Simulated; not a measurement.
```
CELL_PARAMETERS angstrom
2.79401 0.00000 0.00000
-1.39700 2.41968 0.00000
0.00000 0.00000 27.22799
ATOMIC_POSITIONS crystal
Os 0.66667 0.33333 0.33333
Os 0.33333 0.66667 0.66667
Os 0.00000 0.00000 0.00000
Pt 0.66667 0.33333 0.58643
Pt 0.33333 0.66667 0.91977
Pt 0.00000 0.00000 0.25310
Pt 0.66667 0.33333 0.83333
Pt 0.00000 0.00000 0.50000
Pt 0.33333 0.66667 0.16667
Pt 0.00000 0.00000 0.74690
Pt 0.66667 0.33333 0.08023
Pt 0.33333 0.66667 0.41357
```

Space group R-3m; the calculation finds a residual pressure of about −7 GPa at this fixed cell. The cell comes from a database of computed structures, not from a measurement.

All numbers below come from DFT r2SCAN, scalar-relativistic, plane waves, PAW.

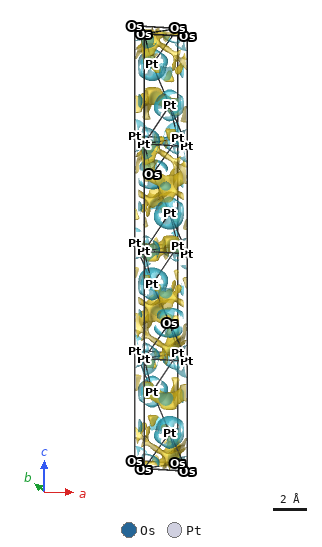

OsPt3. Deformation density (self-consistent density less superposed neutral spherical atoms): yellow surfaces at +0.04 and cyan ones at −0.04 e/Å³, in the conventional cell seen slightly off an axis (the regions close to the nuclei are left out). Cores are masked to 0.9 Å (Os) and 0.9 Å (Pt).

Core electrons are frozen (PAW), so the fields are smoothed inside the atomic spheres.

Read the map: where is density gained and where lost?

Os–Pt (2.72 Å): Δρ is +0.06 e/Å³ at the midpoint.
- Os–Os (2.79 Å): Δρ is +0.06 e/Å³ at the midpoint.
- Pt–Pt (2.79 Å): Δρ is +0.04 e/Å³ at the midpoint.
- Over the whole cell, outside the masked cores, the largest gain, 0.06 e/Å³, lies 1.2 Å from a platinum nucleus and 1.5 Å from an osmium one, and the largest loss lies at the edge of the masked core of Pt.
- The rearranged charge, half the integral of |Δρ|, is about 0.26 e an atom.
- Bader charges: Os +0.30 and Pt −0.10 e. Among metals such charges hang on how the charge between the atoms is shared out.

Does the calculation give a gap?

It is metallic at this level of theory.

Cost of the run: 9.9 min on 1 thread of Arm Neoverse N1, with other jobs on the host, peak memory 1.9 GiB.
